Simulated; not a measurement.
This input was run:

```
crystal:
  lattice:
    - [0.0, 2.8389251756, 2.8389251756]
    - [2.8389251756, 0.0, 2.8389251756]
    - [2.8389251756, 2.8389251756, 0.0]
  atoms:
    - { symbol: Al, position: [0.0, 0.0, 0.0] }
    - { symbol: As, position: [0.25, 0.25, 0.25] }
kpoints:
  mp_grid: { grid: [6, 6, 6] }
hamiltonian:
  xc: pbe
scf:
  occupations: { method: fixed }
  n_extra_bands: 4
output:
  forces: true
  stress: true
  eigenvalues: true
```

Run as:
```bash
dft run input.yaml --threads 4 --pin off --max-ram 3686MiB --backend cpu --events-out ev --progress --plain --runs-dir out
```

What will the density of states look like?

There is a gap; over the k points computed it is 1.46 eV (indirect; the smallest direct gap is 1.98 eV). The upper group of valence states starts about 5.5 eV under the valence-band top (which lies at −0.7 eV on this axis), with a gap beneath it; it holds about 6 electrons a cell.

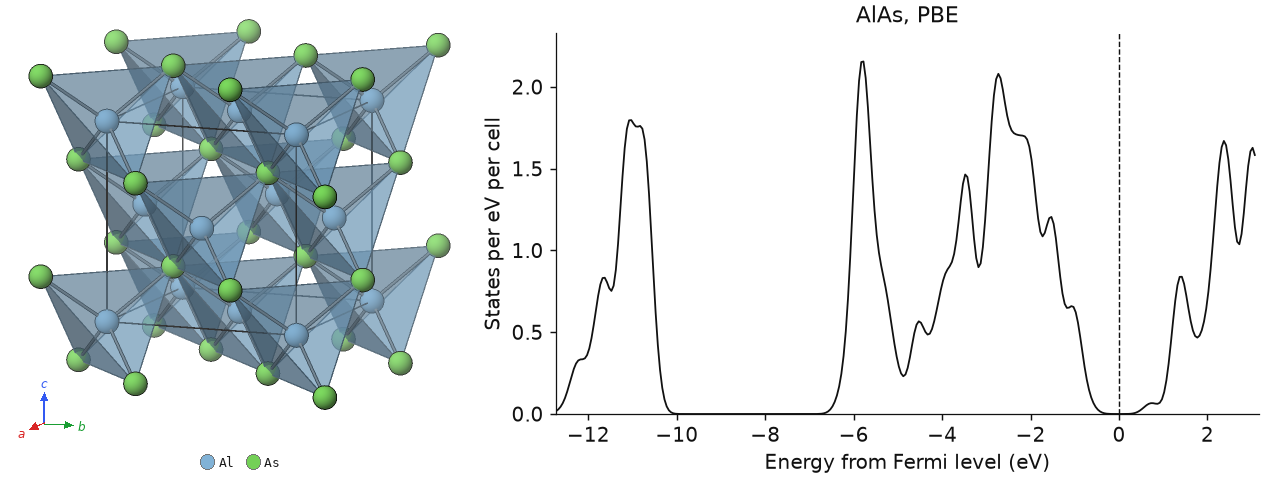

Density of states, beside the structure. Energies are counted from the Fermi level, put mid-gap where there is a gap. The curve is built from the levels of the k mesh with Gaussians 0.4 eV wide, which also blur the band edges.

Run time: the PBE single point behind this (2 atoms in its input) needed 0.53 s (wall time) on 4 threads of Arm Neoverse V1, with a peak memory of 0.28 GiB. The host was shared, so the time is rough. The program was a development build.
